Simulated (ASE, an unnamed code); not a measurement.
# Molecular dynamics of Na3P6N11 (P2_13) (80 atoms)

How do the atoms of Na3P6N11 (P2_13) (80 atoms) move, and what local order do they keep?

Program: the unnamed code. Level of theory: Kohn-Sham DFT, LDA, PAW (set soft_2), plane waves. Results are calculated unless marked as measured.

### 1. Starting point

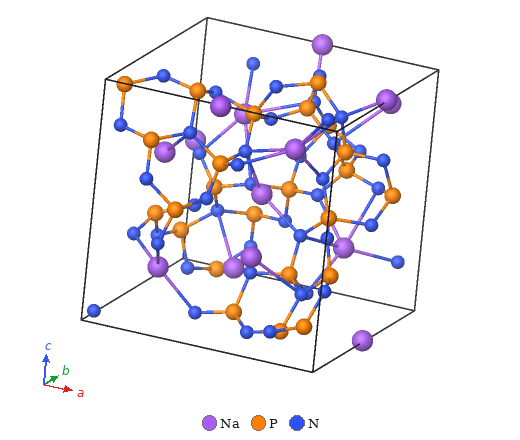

Start, viewed from a free direction; sodium purple, phosphorus orange, nitrogen blue. Bonds to atoms that aren't drawn are left out. Some periodic images of atoms are drawn too.

The cell holds 80 atoms: 12 Na, 24 P and 44 N. Cell: a = 10.112 Å, b = 10.112 Å, c = 10.112 Å, α = 90.0°, β = 90.0°, γ = 90.0°. It derives from Na3P6N11 (P2_13), repeated 1×1×1. Na3P6N11, space group P2_13, structure from the Crystallography Open Database, 1 x 1 x 1 conventional cells; every coordinate displaced by a Gaussian of 0.02 Å.

Limits known from the start: Only the Γ point is sampled, in a cell whose shortest periodic width is 10 Å.

### 2. Dynamics at 900 K

Without a thermostat the total energy must stay constant, which tests forces and time step. The time step is 1.0 fs.

Contents of input.yaml:

```yaml
crystal:
  lattice:
    - [10.112, 0.0, 0.0]
    - [0.0, 10.112, 0.0]
    - [0.0, 0.0, 10.112]
  atoms:
    - { symbol: Na, position: [0.50674, 0.5023, 0.50374] }
    - { symbol: Na, position: [0.9952, 0.49863, 0.00297] }
    - { symbol: Na, position: [0.49811, 0.99962, 0.99521] }
    - { symbol: Na, position: [0.00493, 0.9946, 0.49351] }
    [... 70 atom lines left out ...]
    - { symbol: "N", position: [0.87836, 0.79422, 0.53433] }
    - { symbol: "N", position: [0.37719, 0.70072, 0.46774] }
    - { symbol: "N", position: [0.03509, 0.62126, 0.20183] }
    - { symbol: "N", position: [0.96673, 0.12093, 0.29705] }
    - { symbol: "N", position: [0.53403, 0.88386, 0.79536] }
    - { symbol: "N", position: [0.46773, 0.38042, 0.70476] }
kpoints:
  mp_grid: { grid: [1, 1, 1] }
hamiltonian:
  xc: lda
scf:
  occupations: { method: fermi_dirac, width: 0.05 }
output:
  forces: true
  stress: true
md:
  timestep: 1.0
  n_steps: 193
  ensemble: nve
  temperature: 900
  initial_velocities: maxwell_boltzmann
  seed: 9366
```

On the command line:

```console
$ dft run input.yaml --threads 4 --pin off --max-ram 8192MiB --backend cpu --events-out ev --progress --plain --runs-dir out
```

Elapsed: 14 min, on 4 threads of Arm Neoverse V2, shared host; peak memory 1.2 GiB.

The program notes that the SCF threshold is loose for the stress and it switched symmetry off.

The trajectory, sampled:

| time (fs) | T (K) | potential (meV/atom) | conserved (meV/atom) |
| --- | --- | --- | --- |
| 0.0 | 900 | 0.0 | 0.00 |
| 13.0 | 725 | 22.5 | 0.10 |
| 26.0 | 753 | 18.7 | -0.02 |
| 39.0 | 824 | 9.5 | -0.14 |
| 51.0 | 774 | 15.9 | -0.14 |
| 64.0 | 800 | 12.6 | -0.15 |
| 77.0 | 925 | -3.4 | -0.24 |
| 90.0 | 984 | -11.0 | -0.26 |
| 103.0 | 825 | 9.4 | -0.17 |
| 116.0 | 917 | -2.4 | -0.23 |
| 129.0 | 917 | -2.4 | -0.28 |
| 142.0 | 925 | -3.5 | -0.30 |
| 154.0 | 988 | -11.5 | -0.24 |
| 167.0 | 700 | 25.5 | 0.01 |
| 180.0 | 707 | 24.7 | 0.01 |
| 193.0 | 913 | -1.8 | -0.15 |

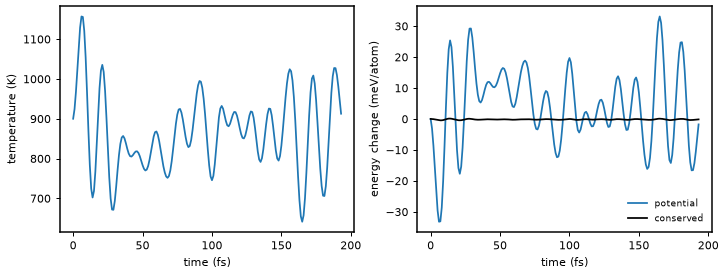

Temperature and energies against time.

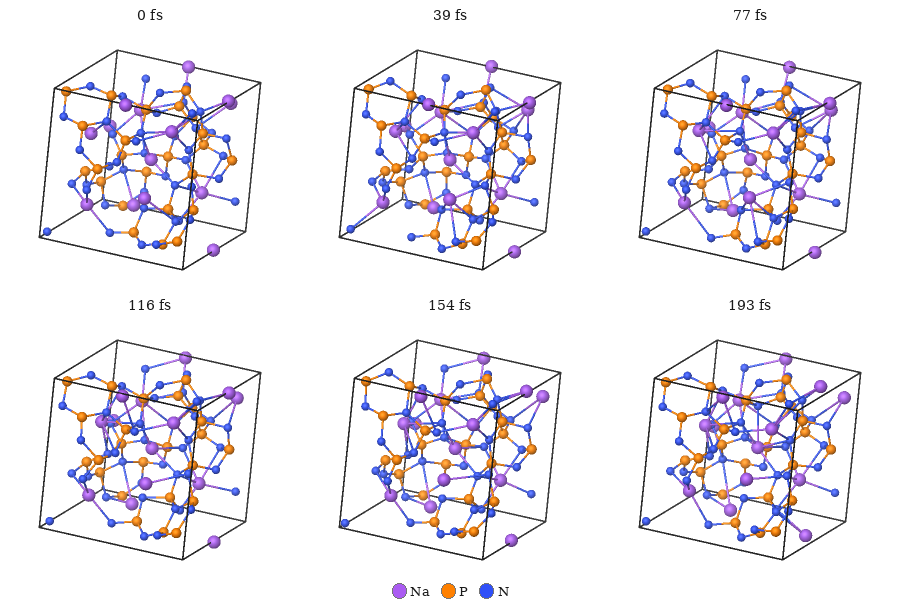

6 frames of the run. Bonds to atoms that aren't drawn are left out.

Mean square displacement from the first frame to the last: Na 0.59 Å², P 0.016 Å², N 0.042 Å².

Table of mean square displacement by time lag:

| time lag (fs) | N (Å²) | Na (Å²) | P (Å²) |
| --- | --- | --- | --- |
| 1.0 | 1.7e-4 | 5.2e-5 | 7.2e-5 |
| 9.0 | 0.0115 | 0.00408 | 0.00504 |
| 17.0 | 0.0276 | 0.0141 | 0.0128 |
| 25.0 | 0.0375 | 0.0293 | 0.0178 |
| 29.0 | 0.0416 | 0.0385 | 0.0193 |
| 37.0 | 0.0518 | 0.0599 | 0.0221 |
| 45.0 | 0.0605 | 0.0844 | 0.0257 |
| 53.0 | 0.0626 | 0.112 | 0.0282 |
| 61.0 | 0.0620 | 0.142 | 0.0284 |
| 69.0 | 0.0614 | 0.174 | 0.0270 |
| 73.0 | 0.0607 | 0.191 | 0.0262 |
| 81.0 | 0.0594 | 0.227 | 0.0259 |
| 89.0 | 0.0607 | 0.264 | 0.0280 |
| 97.0 | 0.0627 | 0.301 | 0.0308 |

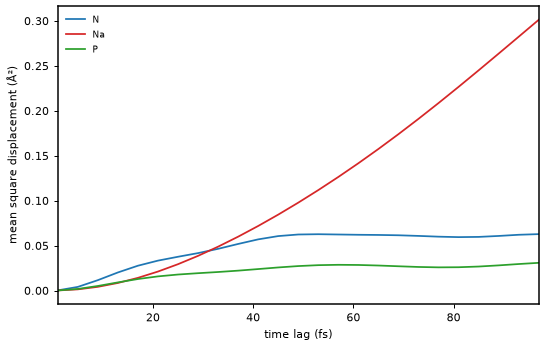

Mean square displacement against time lag.

Over the second half of 193 fs the temperature averages 869 K with swings of 90 K r.m.s. The conserved energy stays within 0.45 meV/atom. From first frame to last Na has the largest mean square displacement, 0.59 Å² at the end; the farthest move is 1.23 Å. The run spans 0.19 ps, too short for its means to be equilibrium values.

### 3. Structure statistics late in the run

The g(r) is a mean over the second half.

Density 2.63 g/cm³, 12.92 Å³ an atom.

Mean of 14 frames. Pair distribution functions g(r), in bins of 0.2 Å:

| r (Å) | total | N-N | N-P | N-Na | P-P | P-Na | Na-Na |
| --- | --- | --- | --- | --- | --- | --- | --- |
| 1.40 | 0.10 | 0.00 | 0.29 | 0.00 | 0.00 | 0.00 | 0.00 |
| 1.60 | 3.55 | 0.00 | 10.77 | 0.00 | 0.00 | 0.00 | 0.00 |
| 1.80 | 0.96 | 0.00 | 2.91 | 0.00 | 0.00 | 0.00 | 0.00 |
| 2.00 | 0.00 | 0.00 | 0.00 | 0.01 | 0.00 | 0.00 | 0.00 |
| 2.20 | 0.08 | 0.00 | 0.00 | 0.49 | 0.00 | 0.00 | 0.00 |
| 2.40 | 0.48 | 0.40 | 0.00 | 2.21 | 0.00 | 0.00 | 0.00 |
| 2.60 | 1.98 | 4.88 | 0.00 | 2.12 | 1.70 | 0.03 | 0.00 |
| 2.80 | 1.52 | 3.19 | 0.01 | 1.52 | 3.05 | 0.22 | 0.00 |
| 3.00 | 1.06 | 0.18 | 0.61 | 1.16 | 5.20 | 1.53 | 0.00 |
| 3.20 | 1.07 | 0.28 | 1.67 | 1.11 | 0.34 | 2.47 | 0.00 |
| 3.40 | 0.81 | 0.20 | 0.62 | 1.08 | 0.01 | 4.05 | 0.14 |
| 3.60 | 0.73 | 0.36 | 0.56 | 0.99 | 0.00 | 2.80 | 0.99 |
| 3.80 | 0.95 | 0.48 | 1.61 | 0.77 | 0.08 | 1.33 | 0.76 |
| 4.00 | 1.25 | 1.15 | 1.88 | 0.51 | 0.79 | 0.63 | 3.27 |
| 4.20 | 1.12 | 0.96 | 1.70 | 1.09 | 0.18 | 0.39 | 1.72 |
| 4.40 | 0.83 | 0.92 | 0.54 | 1.91 | 0.01 | 0.31 | 1.29 |
| 4.60 | 0.75 | 1.31 | 0.14 | 1.50 | 0.01 | 0.52 | 0.86 |
| 4.80 | 0.75 | 0.79 | 0.43 | 1.21 | 0.94 | 0.77 | 0.95 |
| 5.00 | 1.06 | 1.33 | 0.79 | 0.90 | 1.58 | 0.99 | 0.74 |
| 5.20 | 1.23 | 1.74 | 1.04 | 0.41 | 1.81 | 1.25 | 0.92 |
| 5.40 | 0.90 | 0.87 | 0.79 | 0.39 | 2.26 | 1.08 | 0.69 |
| 5.60 | 0.86 | 0.51 | 1.10 | 0.60 | 1.37 | 1.11 | 0.71 |
| 5.80 | 0.80 | 0.56 | 0.89 | 1.10 | 0.40 | 1.20 | 0.41 |
| 6.00 | 1.08 | 0.87 | 1.45 | 1.39 | 0.22 | 0.78 | 0.95 |
| 6.20 | 1.27 | 1.17 | 1.64 | 1.31 | 0.57 | 0.89 | 1.23 |
| 6.40 | 1.23 | 1.33 | 1.20 | 0.95 | 1.90 | 0.77 | 1.23 |
| 6.60 | 1.02 | 1.14 | 0.97 | 0.82 | 1.34 | 0.60 | 1.85 |
| 6.80 | 0.75 | 0.76 | 0.62 | 0.96 | 0.59 | 0.86 | 1.33 |

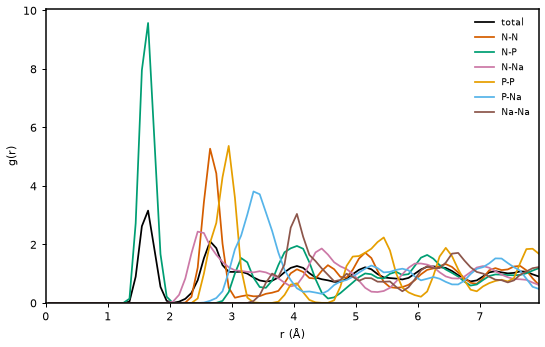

Pair distribution functions, lightly smoothed.

### 4. Single point at the last frame

The last frame is solved once more, with the analyses that the dynamics left out.

Contents of input.yaml:

```yaml
crystal:
  lattice:
    - [10.112, 0.0, 0.0]
    - [0.0, 10.112, 0.0]
    - [0.0, 0.0, 10.112]
  atoms:
    - { symbol: Na, position: [0.54254, 0.52273, 0.5193] }
    - { symbol: Na, position: [0.95611, 0.45663, 0.0359] }
    - { symbol: Na, position: [0.45908, 0.05214, 0.96006] }
    - { symbol: Na, position: [0.04939, 0.95873, 0.44439] }
    [... 70 atom lines left out ...]
    - { symbol: "N", position: [0.87944, 0.80357, 0.53595] }
    - { symbol: "N", position: [0.36631, 0.72463, 0.49806] }
    - { symbol: "N", position: [0.01623, 0.61458, 0.21887] }
    - { symbol: "N", position: [0.96606, 0.09835, 0.29284] }
    - { symbol: "N", position: [0.52261, 0.8776, 0.78916] }
    - { symbol: "N", position: [0.46551, 0.38484, 0.70678] }
kpoints:
  mp_grid: { grid: [1, 1, 1] }
hamiltonian:
  xc: lda
scf:
  occupations: { method: fermi_dirac, width: 0.05 }
output:
  forces: true
  stress: true
  populations: true
  dos:
    method: { smearing: { sigma: 0.15 } }
    de: 0.1
    projected: { site_lists: { "N": ["N"], Na: [Na], P: [P] } }
  eigenvalues: true
  write_density: true
  write_potential: true
  volumetric_format: npy
```

It took 12 s on 4 threads; peak memory 1.1 GiB.

Read from the output:

| Item | Value |
| --- | --- |
| free energy | -51518.6866 eV |
| free energy per atom | -643.9836 eV/atom |
| SCF cycles | 10 |
| pressure | 0.5743 GPa |
| r.m.s. force component | 1.769 eV/Å |
| longest force | 7.902 eV/Å |
| Fermi energy | 6.966 eV |
| gap (highest filled to lowest empty level) | 3.544 eV |
| spilling of the projection | 0.01777 |

Neighbours are counted within 2.17 Å (N-P), 3.08 Å (N-Na).

Length of the force by element and coordination:

| element | coordination | atoms | mean length of the force (eV/Å) | spread | least | most |
| --- | --- | --- | --- | --- | --- | --- |
| N | all | 44 | 3.01 | 1.65 | 0.408 | 7.90 |
| N | 2 | 4 | 2.35 | 1.67 | 0.408 | 4.39 |
| N | 3 | 8 | 3.47 | 1.19 | 1.64 | 5.01 |
| N | 4 | 28 | 2.83 | 1.71 | 0.792 | 7.90 |
| N | 5 | 4 | 3.97 | 1.38 | 2.73 | 6.31 |
| Na | all | 12 | 0.464 | 0.141 | 0.261 | 0.703 |
| Na | 3 | 1 | 0.500 | 0 | 0.500 | 0.500 |
| Na | 5 | 4 | 0.512 | 0.172 | 0.261 | 0.703 |
| Na | 6 | 4 | 0.451 | 0.139 | 0.275 | 0.664 |
| Na | 7 | 3 | 0.407 | 0.0815 | 0.334 | 0.521 |
| P | all | 24 | 2.91 | 1.07 | 0.840 | 4.97 |

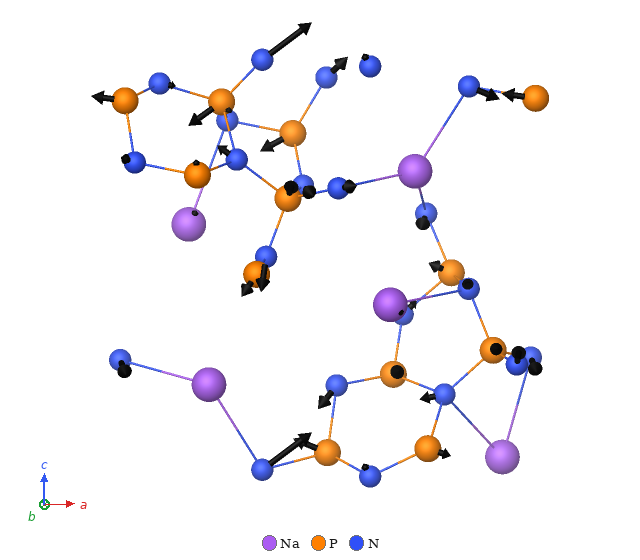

Forces as arrows; the longest in the cell is 7.90 eV/Å. Drawn is a slice 4 Å thick, seen along the normal of the ac plane. Bonds to atoms that aren't drawn are left out.

Löwdin charges by element and coordination (they lack the spilled electrons, 0.100 e an atom on average):

| element | coordination | atoms | mean charge (e) | spread | least | most |
| --- | --- | --- | --- | --- | --- | --- |
| N | all | 44 | -0.995 | 0.0406 | -1.07 | -0.907 |
| N | 2 | 4 | -0.966 | 0.0054 | -0.974 | -0.960 |
| N | 3 | 8 | -0.977 | 0.0289 | -1.02 | -0.933 |
| N | 4 | 28 | -0.999 | 0.0428 | -1.07 | -0.907 |
| N | 5 | 4 | -1.04 | 0.0174 | -1.06 | -1.02 |
| Na | all | 12 | 0.767 | 0.0087 | 0.752 | 0.779 |
| Na | 3 | 1 | 0.775 | 0 | 0.775 | 0.775 |
| Na | 5 | 4 | 0.774 | 0.0044 | 0.767 | 0.779 |
| Na | 6 | 4 | 0.766 | 0.0066 | 0.756 | 0.772 |
| Na | 7 | 3 | 0.756 | 0.0036 | 0.752 | 0.761 |
| P | all | 24 | 1.77 | 0.0499 | 1.68 | 1.85 |

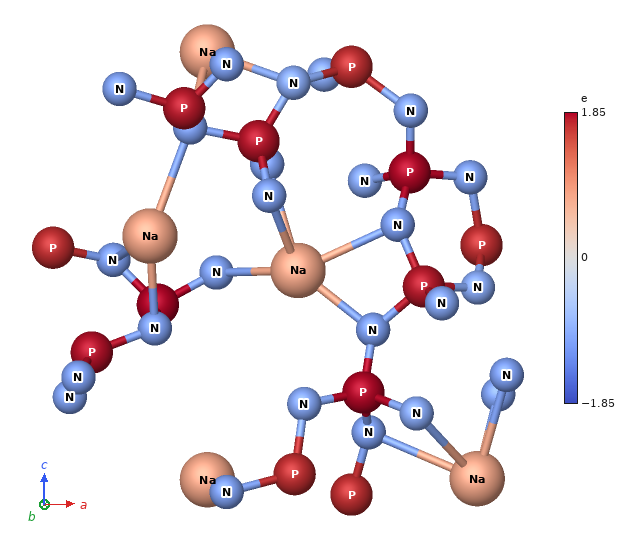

Atoms coloured by Löwdin charge. Drawn is a slice 5 Å thick, seen along the normal of the ac plane. Bonds to atoms that aren't drawn are left out.

Density of states as counts of states in windows of 1 eV (from the Fermi level), total and the larger projections:

| from (eV) | to (eV) | total | N p | P p | N s |
| --- | --- | --- | --- | --- | --- |
| -18 | -17 | 15.7 | 0.6 | 5.0 | 9.4 |
| -17 | -16 | 24.7 | 0.9 | 8.0 | 15.2 |
| -16 | -15 | 0.7 | 0.0 | 0.2 | 0.4 |
| -15 | -14 | 0.0 | 0.0 | 0.0 | 0.0 |
| -14 | -13 | 11.4 | 5.6 | 1.9 | 1.4 |
| -13 | -12 | 7.5 | 3.7 | 1.5 | 0.9 |
| -12 | -11 | 9.3 | 4.7 | 2.0 | 1.1 |
| -11 | -10 | 11.7 | 6.4 | 3.0 | 1.2 |
| -10 | -9 | 31.1 | 18.4 | 10.5 | 1.3 |
| -9 | -8 | 17.8 | 11.0 | 5.8 | 0.4 |
| -8 | -7 | 14.6 | 9.4 | 4.5 | 0.3 |
| -7 | -6 | 12.2 | 8.6 | 1.0 | 1.9 |
| -6 | -5 | 32.3 | 23.7 | 2.5 | 4.3 |
| -5 | -4 | 35.9 | 30.2 | 1.6 | 1.8 |
| -4 | -3 | 40.3 | 35.8 | 1.2 | 1.2 |
| -3 | -2 | 37.0 | 33.3 | 1.1 | 1.1 |
| -2 | -1 | 2.8 | 2.7 | 0.1 | 0.0 |
| -1 | 1 | 0.0 | 0.0 | 0.0 | 0.0 |
| 1 | 2 | 2.0 | 0.1 | 0.2 | 0.4 |
| 2 | 3 | 14.2 | 2.5 | 4.7 | 1.6 |
| 3 | 4 | 37.9 | 5.5 | 11.3 | 4.3 |
| 4 | 5 | 34.5 | 5.5 | 10.2 | 3.1 |

Between -26 and -18 eV lie 119 more states.

The stored curve holds about 424 of the 448 electrons; the rest, give or take the few that broadening carries across the Fermi level, lie in deeper levels below its range.

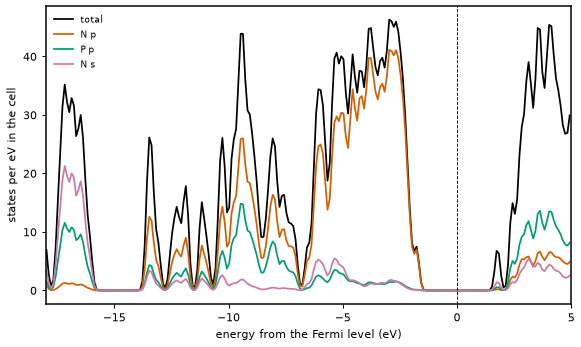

Total and projected density of states, with the broadening of the input.

The levels nearest the highest filled one (over half full), pooled over k-points and spins:

| level less the highest filled one (eV) | occupation |
| --- | --- |
| -0.615 | 2 |
| -0.531 | 2 |
| -0.491 | 2 |
| -0.414 | 2 |
| -0.285 | 2 |
| 0 | 2 |
| 3.54 | 0 |
| 4.15 | 0 |
| 4.20 | 0 |
| 4.41 | 0 |
| 4.54 | 0 |
| 4.58 | 0 |

Mean Löwdin charges: N -1.00, Na +0.77, P +1.77 e (they miss 1.8 % of the electrons, so they add up to more than the cell's charge). The largest share in the top eV of filled states is N p (93 % of the projected weight), and in the lowest eV of empty states P p (36 % of the projected weight).

### 5. Summary of results

```
mean temperature, second half                                : 869.4 K
temperature swing, second half                               : 89.89 K
mean pressure, second half                                   : -0.4359 GPa
slope of the conserved energy against time, by least squares : -0.0102 meV/atom/ps
free energy per atom                                         : -643.9836 eV/atom
density                                                      : 2.627 g/cm³
pressure                                                     : 0.5743 GPa
r.m.s. force component                                       : 1.769 eV/Å
gap (highest filled to lowest empty level)             : 3.544 eV
wall time of the 2 DFT runs                                  : 14 min
```

In words: Over the second half of 193 fs the temperature averages 869 K with swings of 90 K r.m.s. The conserved energy stays within 0.45 meV/atom. The run spans 0.19 ps, too short for its means to be equilibrium values. Between filled and empty levels lie 3.54 eV at Γ alone; the mesh holds the band edges only if they fold onto it, so the gap at this level can be narrower or closed, while local or semilocal functionals tend to narrow gaps against experiment.

What to keep in mind: The stress is far from hydrostatic: its diagonal is -0.7, -0.1, 2.5 GPa, compression counted positive. The published positions, changed by the recipe (random displacements or longer bonds to H), lie far from the minimum at this level of theory. The pressure of a single frame lacks the kinetic term, about 0.93 GPa here.

[Logs are printed without paths, hosts, clocks, repeated set-up lines and the standing remarks that a program may print on its own settings, such as how far it seeks lower states.]

[Hosts, paths, dates, database ids (printed as entryN), source tags and the programs' standing remarks are cut or masked in the printed files.]
